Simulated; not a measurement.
# How the lattice of KF takes up heat

KF, cubic, space group Pm3̄m (No. 221); a = 3.083 Å. The phonons behind the curve were computed with LDA by linear response on a 4 × 4 × 4 mesh of wavevectors, at the computed lattice constants.

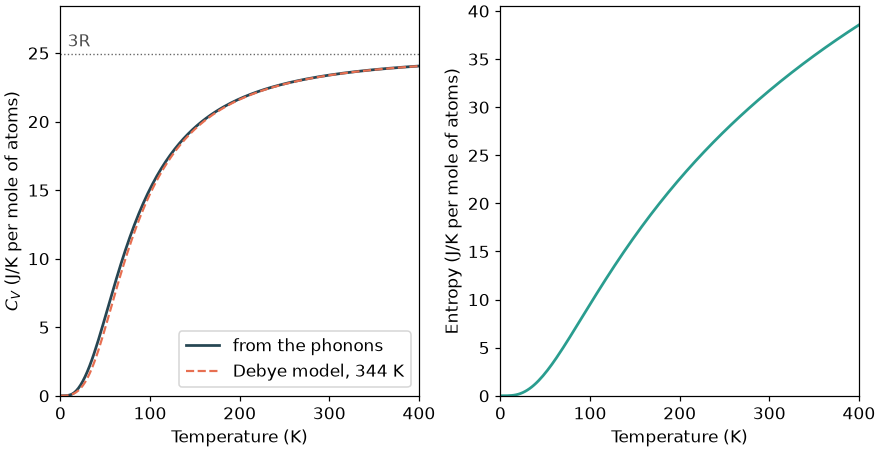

At 300 K the heat capacity is 23.4 J/K per mole of atoms, 94 % of the classical 3R = 24.9. It passes half of the classical value at 83 K. The highest phonon frequency is 337 cm⁻¹, which corresponds to 485 K: far below that temperature the stiffest modes are hardly excited. The dashed line is a Debye model with 344 K, taken from the second moment of the spectrum. It departs most near 50 K, where it is 0.8 J/K lower than the sum over the computed modes. The vibrational entropy at 300 K is 31.7 J/K per mole of atoms. The calculation is harmonic and at constant volume, so a measured heat capacity at constant pressure lies somewhat higher at high temperature.

KF normally takes another structure (Fm3̄m).

The run (DFPT phonons, LDA, KF, 2 atoms, k-mesh 8×8×8, cutoff 420 eV, q-mesh 4×4×4) took 32 s on 4 threads of Arm Neoverse V2, shared host.
